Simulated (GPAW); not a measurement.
# RbBr with and without local fields

RbBr in the cubic space group Fm3̄m, a = 6.854 Å. The response was computed with LDA in GPAW, with local fields in the random-phase approximation (RPA), on a mesh of 12 × 12 × 12 k-points, with Lorentzian lines of 0.20 eV full width, widened afterwards by a Gaussian of 0.32 eV to dampen the ripples of the k-mesh.

An outer field makes the electrons answer unevenly within the cell, and that unevenness acts back on them. Leaving it out gives the dashed curve.

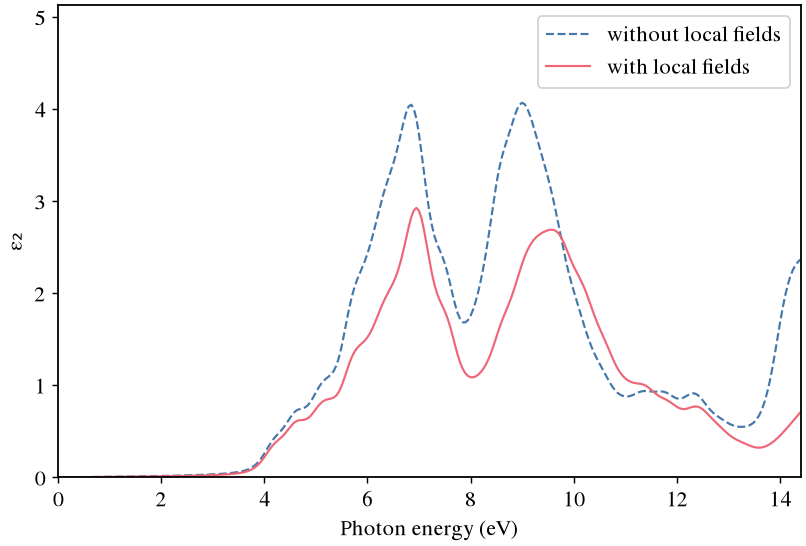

Local fields take the electrons' dielectric constant ε∞ from 2.94 to 2.46, a change of −16.1 %. Over the range shown they shrink the area under ε₂ by 28 %.

Weak waves in the curves can still stem from the k-mesh. The attraction between electron and hole is left out; it would move strength to lower energies. Since LDA tends to underestimate gaps, a measured spectrum probably starts at higher energy, and what the run absorbs below the true gap is an error of the functional.

Measured cost of this study's runs, whether or not they are used above (GPAW, LDA, RbBr, 2 atoms, cutoff 250 eV), all on 1 thread of Intel Xeon 6975P-C (Granite Rapids), shared host:

| run | k-mesh | local-field cutoff | wall time |
| --- | --- | --- | --- |
| SCF | 6×6×6 | – | 2.2 s |
| states at fixed density | 12×12×12 | – | 33 s |
| dielectric function | 12×12×12 | 60 eV | 6.5 s |

Each time is that of one step. Some steps read the files of earlier runs, which need not all be listed here.
